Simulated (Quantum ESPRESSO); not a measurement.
# GaN: infrared and Raman lines

GaN, cubic, space group F4̄3m (No. 216), with a = 4.453 Å. Zone-centre modes computed with LDA in Quantum ESPRESSO (a plane-wave cutoff of 1143 eV and 12 × 12 × 12 k-points), at the computed lattice constants. Each line is drawn with a width of 6 cm⁻¹, chosen for the plot; the lines are those of transverse modes, and the longitudinal ones of polar modes lie higher.

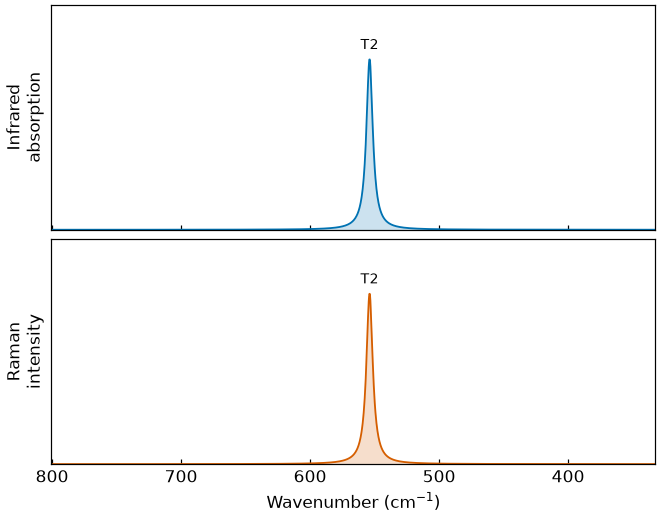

With two atoms in the primitive cell there are 3 optical modes. The two transverse ones lie at 553.9 cm⁻¹; the longitudinal one is lifted by its electric field. The crystal lacks a centre of inversion, which lets a mode appear in both spectra: 554 cm⁻¹.

Wall times in the study that this comes from, which may hold more runs than are used here (LDA, GaN, 2 atoms, k-mesh 12×12×12, cutoff 84 Ry), on shared hosts:

| program | run | hardware | wall time |
| --- | --- | --- | --- |
| Quantum ESPRESSO's pw.x | SCF | 4 MPI ranks of Intel Xeon at 2.70GHz | 9.6 s |
| Quantum ESPRESSO's ph.x | phonons by linear response | 4 MPI ranks of Intel Xeon at 2.70GHz | 9.5 min |
| Quantum ESPRESSO's dynmat.x | zone-centre modes, IR and Raman | 1 thread of Intel Xeon at 2.70GHz | 0.67 s |

Each time is that of one step. Some steps read the files of earlier runs, which need not all be listed here.

[This study's Quantum ESPRESSO runs used a patched development version (8.0dev).]
